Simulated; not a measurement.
# CH4BClSn: Born-Oppenheimer dynamics

What does CH4BClSn do in its first 10 fs with a Langevin thermostat, with the temperature set to 500 K?

The runs use an electronic-structure code, Gaussian basis; revPBE/def2-SVP with D3(BJ) with three-body dispersion.

## (1) The relaxed structure

The structure was relaxed beforehand with PBE0-D4 in a triple-zeta def2 set. Sn takes the def2 core potential; no spin-orbit term is included.

8 atoms, charge 0, spin multiplicity 1.

Atoms are counted from 1 here; the program's logs count them from 0.

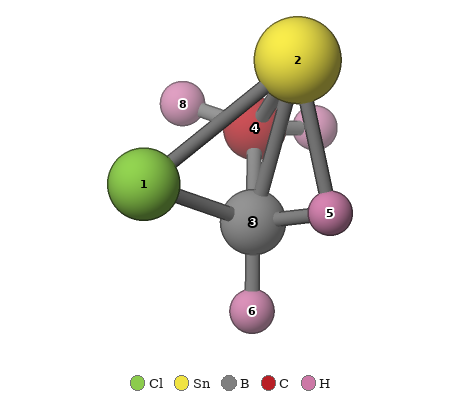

The structure; chlorine green, tin yellow, boron grey, carbon red, hydrogen pink; atoms are numbered from 1 in the order of the file.

Coordinates:

```mol
CH4BClSn
  3D, bonds by distance, orders not assigned

  8 10  0  0  0  0  0  0  0  0999 V2000
   -1.5675    1.2989   -0.1033 Cl  0  0
    0.0403    0.2205   -1.8813 Sn  0  0
    0.1436    0.4920    0.4972 B   0  0
    0.0366   -0.9831   -0.0604 C   0  0
    0.9468    1.1797   -0.2956 H   0  0
    0.4520    0.8785    1.5873 H   0  0
    0.9204   -1.6130    0.0581 H   0  0
   -0.8802   -1.5306    0.1420 H   0  0
  1  2  8  0
  1  3  8  0
  2  3  8  0
  2  4  8  0
  2  5  8  0
  3  4  8  0
  3  5  8  0
  3  6  8  0
  4  7  8  0
  4  8  8  0
M  END
```

## (2) Dynamics

Contents of in.yaml:

```yaml
crystal:
  periodic: [false, false, false]
  atoms:
    - {symbol: Cl, position_ang: [-1.567472, 1.298925, -0.103281]}
    - {symbol: Sn, position_ang: [0.040301, 0.220533, -1.881263]}
    - {symbol: B, position_ang: [0.143640, 0.492025, 0.497205]}
    - {symbol: C, position_ang: [0.036625, -0.983127, -0.060365]}
    - {symbol: H, position_ang: [0.946843, 1.179670, -0.295581]}
    - {symbol: H, position_ang: [0.451985, 0.878538, 1.587255]}
    - {symbol: H, position_ang: [0.920354, -1.613009, 0.058120]}
    - {symbol: H, position_ang: [-0.880174, -1.530553, 0.142011]}
basis:
  gaussian: {orbitals: def2-SVP}
hamiltonian: {xc: {name: revPBE}, dispersion: d3bjatm}
md: {timestep: 0.5 fs, n_steps: 20, ensemble: nvt_langevin, temperature: 500, initial_velocities: maxwell_boltzmann, friction: 0.01, seed: 868}
```

On the command line:

```sh
> dft run in.yaml --threads 2 --pin off --events-out ev --progress --plain --max-ram 4352MiB
```

What it wrote:

```text
Functional definition: revPBE
  name "revPBE"
  cite "Zhang & Yang, Phys. Rev. Lett. 80, 890 (1998) doi:10.1103/PhysRevLett.80.890"
  cite "Perdew, Burke & Ernzerhof, Phys. Rev. Lett. 77, 3865 (1996) doi:10.1103/PhysRevLett.77.3865"
  parameter kappa = 1.245
  parameter beta = 0.06672455060314922
  exchange = pbe_x(kappa = kappa, mu = beta*pi^2/3)
  correlation = pbe_c(beta = beta)
1030 factors; their error is unknown
mean field evaluation 1: about -20113.5288 eV, gradient 6.6e1 eV
mean field evaluation 2: about -20012.4476 eV, gradient 1.5e2 eV
mean field evaluation 4: about -20125.7310 eV, gradient 1.6e1 eV
mean field evaluation 8: about -20126.4676 eV, gradient 1.9e-1 eV
mean field evaluation 16: about -20126.4367 eV, gradient 2.5e-4 eV
mean field -20126.43670571 eV, -739.6329067459 hartree, gradient 4.7e-5 eV, S^2 0.000000; 0 other end points of the search recorded, 0 dependent functions left out
the calculation of the forces begins
reference -20126.43674773 eV, -739.6329082903 hartree; 27, 27 occupied and 65, 65 virtual orbitals, 1030 factors
md step     0: t =     0.00 fs  T =   437.5 K  F+E_penalty+E_count = -20126.95615462 eV  E_kin = 0.452410 eV  (27 SCF iters)
these checks for a lower state are left out or cut short: starts, cluster_reference, orbital_swaps, neighbouring_geometries, increment
1030 factors; their error is unknown
mean field -20126.43413074 eV, -739.6328121177 hartree, gradient 6.6e-6 eV, S^2 0.000000; 0 other end points of the search recorded, 0 dependent functions left out
the calculation of the forces begins
reference -20126.43417276 eV, -739.6328136619 hartree; 27, 27 occupied and 65, 65 virtual orbitals, 1030 factors
md step     1: t =     0.50 fs  T =   442.3 K  F+E_penalty+E_count = -20126.95285096 eV  E_kin = 0.457398 eV  (31 SCF iters, 3 dispersion substeps)
these checks for a lower state are left out or cut short: starts, cluster_reference, orbital_swaps, neighbouring_geometries, increment
1030 factors; their error is unknown
mean field evaluation 32: about -20126.4240 eV, gradient 2.7e-5 eV
mean field -20126.42398575 eV, -739.6324392963 hartree, gradient 2.7e-5 eV, S^2 0.000000; 0 other end points of the search recorded, 0 dependent functions left out
the calculation of the forces begins
reference -20126.42402777 eV, -739.6324408402 hartree; 27, 27 occupied and 65, 65 virtual orbitals, 1030 factors
md step     2: t =     1.00 fs  T =   425.0 K  F+E_penalty+E_count = -20126.94196654 eV  E_kin = 0.439445 eV  (30 SCF iters, 3 dispersion substeps)
these checks for a lower state are left out or cut short: starts, cluster_reference, orbital_swaps, neighbouring_geometries, increment
1030 factors; their error is unknown
mean field -20126.40588807 eV, -739.6317742187 hartree, gradient 2.6e-5 eV, S^2 0.000000; 0 other end points of the search recorded, 0 dependent functions left out
the calculation of the forces begins
reference -20126.40593008 eV, -739.6317757626 hartree; 27, 27 occupied and 65, 65 virtual orbitals, 1030 factors
md step     3: t =     1.50 fs  T =   405.6 K  F+E_penalty+E_count = -20126.92307704 eV  E_kin = 0.419387 eV  (30 SCF iters, 3 dispersion substeps)
these checks for a lower state are left out or cut short: starts, cluster_reference, orbital_swaps, neighbouring_geometries, increment
1030 factors; their error is unknown
mean field -20126.37992153 eV, -739.6308199658 hartree, gradient 2.5e-5 eV, S^2 0.000000; 0 other end points of the search recorded, 0 dependent functions left out
the calculation of the forces begins
reference -20126.37996354 eV, -739.6308215097 hartree; 27, 27 occupied and 65, 65 virtual orbitals, 1030 factors
md step     4: t =     2.00 fs  T =   398.4 K  F+E_penalty+E_count = -20126.89626256 eV  E_kin = 0.411969 eV  (30 SCF iters, 3 dispersion substeps)
these checks for a lower state are left out or cut short: starts, cluster_reference, orbital_swaps, neighbouring_geometries, increment
1030 factors; their error is unknown
mean field -20126.34678108 eV, -739.6296020767 hartree, gradient 2.4e-5 eV, S^2 0.000000; 0 other end points of the search recorded, 0 dependent functions left out
the calculation of the forces begins
reference -20126.34682309 eV, -739.6296036207 hartree; 27, 27 occupied and 65, 65 virtual orbitals, 1030 factors
md step     5: t =     2.50 fs  T =   388.9 K  F+E_penalty+E_count = -20126.86229597 eV  E_kin = 0.402186 eV  (30 SCF iters, 3 dispersion substeps)
these checks for a lower state are left out or cut short: starts, cluster_reference, orbital_swaps, neighbouring_geometries, increment
1030 factors; their error is unknown
mean field -20126.30695302 eV, -739.6281384228 hartree, gradient 2.3e-5 eV, S^2 0.000000; 0 other end points of the search recorded, 0 dependent functions left out
the calculation of the forces begins
reference -20126.30699503 eV, -739.6281399666 hartree; 27, 27 occupied and 65, 65 virtual orbitals, 1030 factors
md step     6: t =     3.00 fs  T =   350.5 K  F+E_penalty+E_count = -20126.82166986 eV  E_kin = 0.362443 eV  (29 SCF iters, 3 dispersion substeps)
these checks for a lower state are left out or cut short: starts, cluster_reference, orbital_swaps, neighbouring_geometries, increment
1030 factors; their error is unknown
mean field evaluation 64: about -20126.2644 eV, gradient 2.3e-5 eV
mean field -20126.26444102 eV, -739.6265761356 hartree, gradient 2.3e-5 eV, S^2 0.000000; 0 other end points of the search recorded, 0 dependent functions left out
the calculation of the forces begins
reference -20126.26448302 eV, -739.6265776790 hartree; 27, 27 occupied and 65, 65 virtual orbitals, 1030 factors
md step     7: t =     3.50 fs  T =   341.8 K  F+E_penalty+E_count = -20126.77851554 eV  E_kin = 0.353444 eV  (30 SCF iters, 3 dispersion substeps)
these checks for a lower state are left out or cut short: starts, cluster_reference, orbital_swaps, neighbouring_geometries, increment
1030 factors; their error is unknown
mean field -20126.22281331 eV, -739.6250463453 hartree, gradient 2.2e-5 eV, S^2 0.000000; 0 other end points of the search recorded, 0 dependent functions left out
the calculation of the forces begins
reference -20126.22285530 eV, -739.6250478884 hartree; 27, 27 occupied and 65, 65 virtual orbitals, 1030 factors
md step     8: t =     4.00 fs  T =   311.0 K  F+E_penalty+E_count = -20126.73644444 eV  E_kin = 0.321575 eV  (30 SCF iters, 3 dispersion substeps)
these checks for a lower state are left out or cut short: starts, cluster_reference, orbital_swaps, neighbouring_geometries, increment
1030 factors; their error is unknown
mean field -20126.18585870 eV, -739.6236882883 hartree, gradient 2.2e-5 eV, S^2 0.000000; 0 other end points of the search recorded, 0 dependent functions left out
the calculation of the forces begins
reference -20126.18590067 eV, -739.6236898310 hartree; 27, 27 occupied and 65, 65 virtual orbitals, 1030 factors
md step     9: t =     4.50 fs  T =   264.4 K  F+E_penalty+E_count = -20126.69927469 eV  E_kin = 0.273443 eV  (30 SCF iters, 3 dispersion substeps)
these checks for a lower state are left out or cut short: starts, cluster_reference, orbital_swaps, neighbouring_geometries, increment
1030 factors; their error is unknown
mean field -20126.15425911 eV, -739.6225270249 hartree, gradient 2.1e-5 eV, S^2 0.000000; 0 other end points of the search recorded, 0 dependent functions left out
the calculation of the forces begins
reference -20126.15430108 eV, -739.6225285674 hartree; 27, 27 occupied and 65, 65 virtual orbitals, 1030 factors
md step    10: t =     5.00 fs  T =   229.7 K  F+E_penalty+E_count = -20126.66772698 eV  E_kin = 0.237574 eV  (30 SCF iters, 3 dispersion substeps)
these checks for a lower state are left out or cut short: starts, cluster_reference, orbital_swaps, neighbouring_geometries, increment
1030 factors; their error is unknown
mean field -20126.12760679 eV, -739.6215475701 hartree, gradient 2.1e-5 eV, S^2 0.000000; 0 other end points of the search recorded, 0 dependent functions left out
the calculation of the forces begins
reference -20126.12764876 eV, -739.6215491126 hartree; 27, 27 occupied and 65, 65 virtual orbitals, 1030 factors
md step    11: t =     5.50 fs  T =   202.6 K  F+E_penalty+E_count = -20126.64130373 eV  E_kin = 0.209494 eV  (30 SCF iters, 3 dispersion substeps)
these checks for a lower state are left out or cut short: starts, cluster_reference, orbital_swaps, neighbouring_geometries, increment
1030 factors; their error is unknown
mean field evaluation 96: about -20126.1402 eV, gradient 5.6e-1 eV
mean field -20126.10717722 eV, -739.6207967975 hartree, gradient 2.1e-5 eV, S^2 0.000000; 0 other end points of the search recorded, 0 dependent functions left out
the calculation of the forces begins
reference -20126.10721920 eV, -739.6207983401 hartree; 27, 27 occupied and 65, 65 virtual orbitals, 1030 factors
md step    12: t =     6.00 fs  T =   185.7 K  F+E_penalty+E_count = -20126.62131069 eV  E_kin = 0.191980 eV  (30 SCF iters, 3 dispersion substeps)
these checks for a lower state are left out or cut short: starts, cluster_reference, orbital_swaps, neighbouring_geometries, increment
1030 factors; their error is unknown
mean field -20126.09361916 eV, -739.6202985479 hartree, gradient 2.1e-5 eV, S^2 0.000000; 0 other end points of the search recorded, 0 dependent functions left out
the calculation of the forces begins
reference -20126.09366114 eV, -739.6203000905 hartree; 27, 27 occupied and 65, 65 virtual orbitals, 1030 factors
md step    13: t =     6.50 fs  T =   168.6 K  F+E_penalty+E_count = -20126.60837113 eV  E_kin = 0.174311 eV  (30 SCF iters, 3 dispersion substeps)
these checks for a lower state are left out or cut short: starts, cluster_reference, orbital_swaps, neighbouring_geometries, increment
1030 factors; their error is unknown
mean field -20126.08720635 eV, -739.6200628816 hartree, gradient 2.1e-5 eV, S^2 0.000000; 0 other end points of the search recorded, 0 dependent functions left out
the calculation of the forces begins
reference -20126.08724832 eV, -739.6200644239 hartree; 27, 27 occupied and 65, 65 virtual orbitals, 1030 factors
md step    14: t =     7.00 fs  T =   152.2 K  F+E_penalty+E_count = -20126.60265278 eV  E_kin = 0.157389 eV  (30 SCF iters, 3 dispersion substeps)
these checks for a lower state are left out or cut short: starts, cluster_reference, orbital_swaps, neighbouring_geometries, increment
1030 factors; their error is unknown
mean field -20126.08915064 eV, -739.6201343327 hartree, gradient 2.2e-5 eV, S^2 0.000000; 0 other end points of the search recorded, 0 dependent functions left out
the calculation of the forces begins
reference -20126.08919259 eV, -739.6201358745 hartree; 27, 27 occupied and 65, 65 virtual orbitals, 1030 factors
md step    15: t =     7.50 fs  T =   163.4 K  F+E_penalty+E_count = -20126.60541311 eV  E_kin = 0.168983 eV  (30 SCF iters, 3 dispersion substeps)
these checks for a lower state are left out or cut short: starts, cluster_reference, orbital_swaps, neighbouring_geometries, increment
1030 factors; their error is unknown
mean field evaluation 128: about -20126.0989 eV, gradient 4.5e-4 eV
mean field -20126.09891777 eV, -739.6204932684 hartree, gradient 2.2e-5 eV, S^2 0.000000; 0 other end points of the search recorded, 0 dependent functions left out
the calculation of the forces begins
reference -20126.09895970 eV, -739.6204948093 hartree; 27, 27 occupied and 65, 65 virtual orbitals, 1030 factors
md step    16: t =     8.00 fs  T =   164.1 K  F+E_penalty+E_count = -20126.61612102 eV  E_kin = 0.169671 eV  (29 SCF iters, 3 dispersion substeps)
these checks for a lower state are left out or cut short: starts, cluster_reference, orbital_swaps, neighbouring_geometries, increment
1030 factors; their error is unknown
mean field -20126.11665370 eV, -739.6211450516 hartree, gradient 2.2e-5 eV, S^2 0.000000; 0 other end points of the search recorded, 0 dependent functions left out
the calculation of the forces begins
reference -20126.11669560 eV, -739.6211465912 hartree; 27, 27 occupied and 65, 65 virtual orbitals, 1030 factors
md step    17: t =     8.50 fs  T =   186.9 K  F+E_penalty+E_count = -20126.63499026 eV  E_kin = 0.193261 eV  (30 SCF iters, 3 dispersion substeps)
these checks for a lower state are left out or cut short: starts, cluster_reference, orbital_swaps, neighbouring_geometries, increment
1030 factors; their error is unknown
mean field -20126.14090660 eV, -739.6220363293 hartree, gradient 2.2e-5 eV, S^2 0.000000; 0 other end points of the search recorded, 0 dependent functions left out
the calculation of the forces begins
reference -20126.14094846 eV, -739.6220378675 hartree; 27, 27 occupied and 65, 65 virtual orbitals, 1030 factors
1030 factors; their error is unknown
mean field evaluation 160: about -20126.1409 eV, gradient 1.3e-3 eV
mean field -20126.14090660 eV, -739.6220363293 hartree, gradient 2.2e-5 eV, S^2 0.000000; 1 other end points of the search recorded, 0 dependent functions left out
the calculation of the forces begins
reference -20126.14094846 eV, -739.6220378675 hartree; 27, 27 occupied and 65, 65 virtual orbitals, 1030 factors
md step    18: t =     9.00 fs  T =   205.5 K  F+E_penalty+E_count = -20126.66053855 eV  E_kin = 0.212524 eV  (28 SCF iters, 3 dispersion substeps)
these checks for a lower state are left out or cut short: starts, cluster_reference, orbital_swaps, neighbouring_geometries, increment
1030 factors; their error is unknown
mean field -20126.16844723 eV, -739.6230484288 hartree, gradient 2.2e-5 eV, S^2 0.000000; 0 other end points of the search recorded, 0 dependent functions left out
the calculation of the forces begins
reference -20126.16848903 eV, -739.6230499651 hartree; 27, 27 occupied and 65, 65 virtual orbitals, 1030 factors
md step    19: t =     9.50 fs  T =   248.3 K  F+E_penalty+E_count = -20126.68945441 eV  E_kin = 0.256778 eV  (30 SCF iters, 3 dispersion substeps)
these checks for a lower state are left out or cut short: starts, cluster_reference, orbital_swaps, neighbouring_geometries, increment
1030 factors; their error is unknown
mean field -20126.19693955 eV, -739.6240955023 hartree, gradient 2.3e-5 eV, S^2 0.000000; 0 other end points of the search recorded, 0 dependent functions left out
the calculation of the forces begins
reference -20126.19698130 eV, -739.6240970366 hartree; 27, 27 occupied and 65, 65 virtual orbitals, 1030 factors
1030 factors; their error is unknown
mean field evaluation 192: about -20126.1969 eV, gradient 3.8e-3 eV
mean field -20126.19693955 eV, -739.6240955023 hartree, gradient 2.3e-5 eV, S^2 0.000000; 1 other end points of the search recorded, 0 dependent functions left out
the calculation of the forces begins
reference -20126.19698130 eV, -739.6240970366 hartree; 27, 27 occupied and 65, 65 virtual orbitals, 1030 factors
md step    20: t =    10.00 fs  T =   268.9 K  F+E_penalty+E_count = -20126.71931295 eV  E_kin = 0.278100 eV  (28 SCF iters, 3 dispersion substeps)
Total energy: -20126.71935470 eV, -739.6432939049 hartree
Atom 0 at    -1.618836     1.291377    -0.085916 Å, force    -0.211993     0.228010    -0.028493 eV/Å
Atom 1 at     0.058864     0.220481    -1.892675 Å, force    -0.206631     0.472229    -1.324446 eV/Å
Atom 2 at     0.146811     0.486029     0.495206 Å, force    -0.071508     1.175362     0.182225 eV/Å
Atom 3 at     0.016905    -0.928808    -0.091058 Å, force     0.507091    -1.122945    -0.076520 eV/Å
Atom 4 at     0.943632     1.291848    -0.360206 Å, force    -0.185544    -0.427261     0.910253 eV/Å
Atom 5 at     0.279994     0.679630     1.679435 Å, force     0.512622     0.528500     0.102110 eV/Å
Atom 6 at     0.886152    -1.587027    -0.036320 Å, force     0.583321    -0.334115     0.198921 eV/Å
Atom 7 at    -0.864921    -1.458621     0.224229 Å, force    -0.927358    -0.519779     0.035950 eV/Å
Dipole moment:     0.198979    -0.285954    -0.505498 e Å
```

It took 36 s on 2 threads of Arm Neoverse V1, shared host.

## (3) Frames and traces

Step by step, with energies from the first frame:

| time (fs) | T (K) | potential (meV) | B3–H5 (Å) |
| --- | --- | --- | --- |
| 0.0 | 438 | 0.0 | 1.322 |
| 0.5 | 442 | 3.3 | 1.335 |
| 1.0 | 425 | 14.2 | 1.348 |
| 1.5 | 406 | 33.1 | 1.362 |
| 2.0 | 398 | 59.9 | 1.376 |
| 2.5 | 389 | 93.9 | 1.390 |
| 3.0 | 350 | 134.5 | 1.405 |
| 3.5 | 342 | 177.6 | 1.419 |
| 4.0 | 311 | 219.7 | 1.434 |
| 4.5 | 264 | 256.9 | 1.447 |
| 5.0 | 230 | 288.4 | 1.457 |
| 5.5 | 203 | 314.9 | 1.466 |
| 6.0 | 186 | 334.8 | 1.473 |
| 6.5 | 169 | 347.8 | 1.477 |
| 7.0 | 152 | 353.5 | 1.478 |
| 7.5 | 163 | 350.7 | 1.477 |
| 8.0 | 164 | 340.0 | 1.472 |
| 8.5 | 187 | 321.2 | 1.465 |
| 9.0 | 206 | 295.6 | 1.453 |
| 9.5 | 248 | 266.7 | 1.439 |
| 10.0 | 269 | 236.8 | 1.420 |

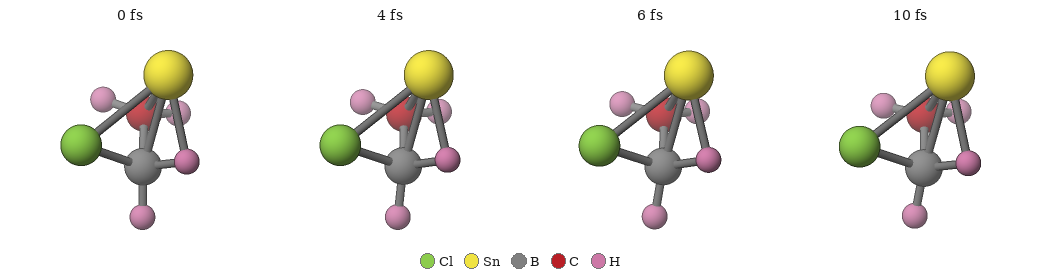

Four frames; sticks are those of the first frame.

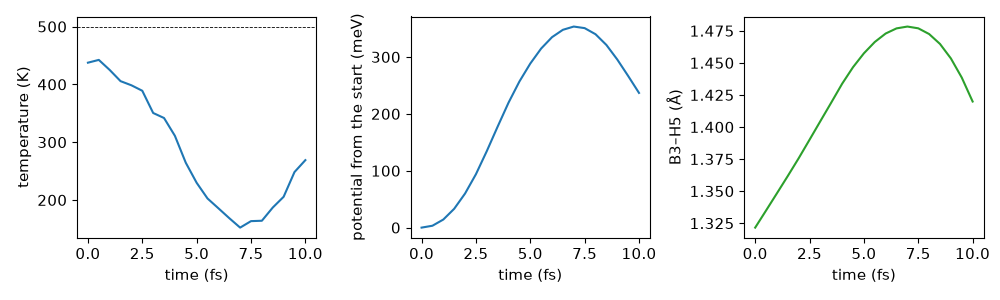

Temperature (the set value dashed), potential energy and the bond that swings most.

Positions (Å) and forces (eV/Å) at 10.0 fs:

```xyz
8

Cl   -1.619    1.291   -0.086   -0.212    0.228   -0.028
Sn    0.059    0.220   -1.893   -0.207    0.472   -1.324
B     0.147    0.486    0.495   -0.072    1.175    0.182
C     0.017   -0.929   -0.091    0.507   -1.123   -0.077
H     0.944    1.292   -0.360   -0.186   -0.427    0.910
H     0.280    0.680    1.679    0.513    0.528    0.102
H     0.886   -1.587   -0.036    0.583   -0.334    0.199
H    -0.865   -1.459    0.224   -0.927   -0.520    0.036
```

## (4) Summary of results

| quantity | value |
| --- | --- |
| length | 20 steps of 0.5 fs |
| temperature, first and last frame | 438, 269 K |
| temperature, second half | mean 198 K, from 152 to 269 K |
| swing of the potential | 354 meV |
| range of B3–H5 | 1.322 to 1.478 Å |

**Reading.** The temperature starts at 438 K and ranges from 152 to 442 K; in so small a system it swings widely. The first value differs from the one set because the log counts other degrees of freedom than the draw of velocities did. B3–H5 swings most, by 0.16 Å; no bond breaks. A run of 10 fs gives no averages.
